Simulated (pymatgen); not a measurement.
# CaFe₂As₂ with part of its Fe replaced by Mg

CaFe₂As₂, orthorhombic, space group Fmmm (No. 69), a = 5.488 Å, b = 5.495 Å and c = 11.802 Å (computed by DFT). Kinematic patterns for Cu Kα₁ radiation (1.5406 Å), with 5 %, 10 % and 30 % of the Fe atoms replaced at random by Mg. Each pattern is scaled to its strongest line.

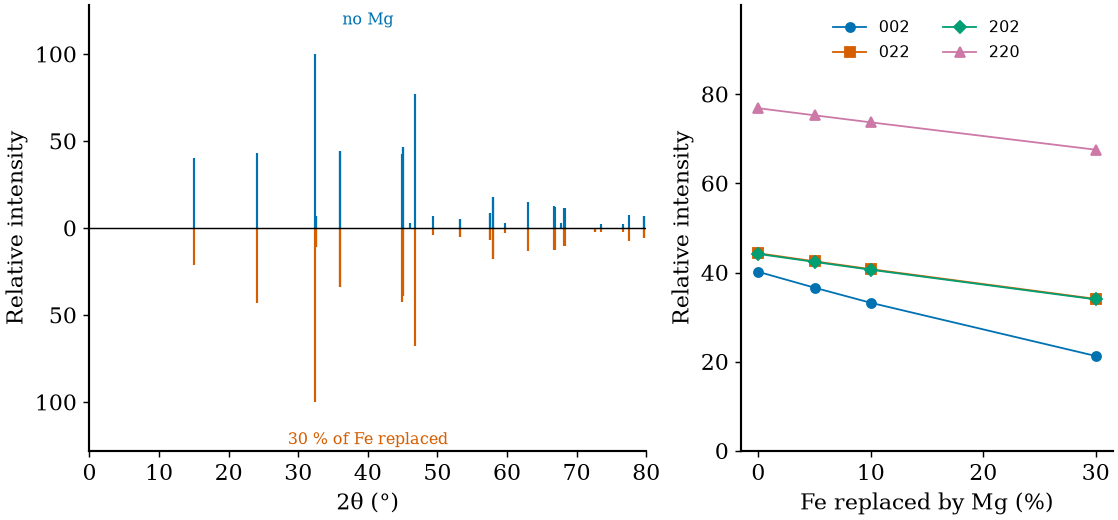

(002) at 15.00° changes most, from 40 % of the strongest line to 21 %. Mg has 12 electrons, Fe 26, so the site scatters X-rays less strongly, and lines in which it adds to or cancels the other atoms grow or fade. The cell was kept fixed, so the lines stay where they are; in a real solid solution the lattice constants would change too and shift them.

Run times and hardware (pymatgen, X-ray powder pattern, CaFe2As2): 4 runs, 1.2 s each, on 1 thread of Arm Neoverse V2, shared host.
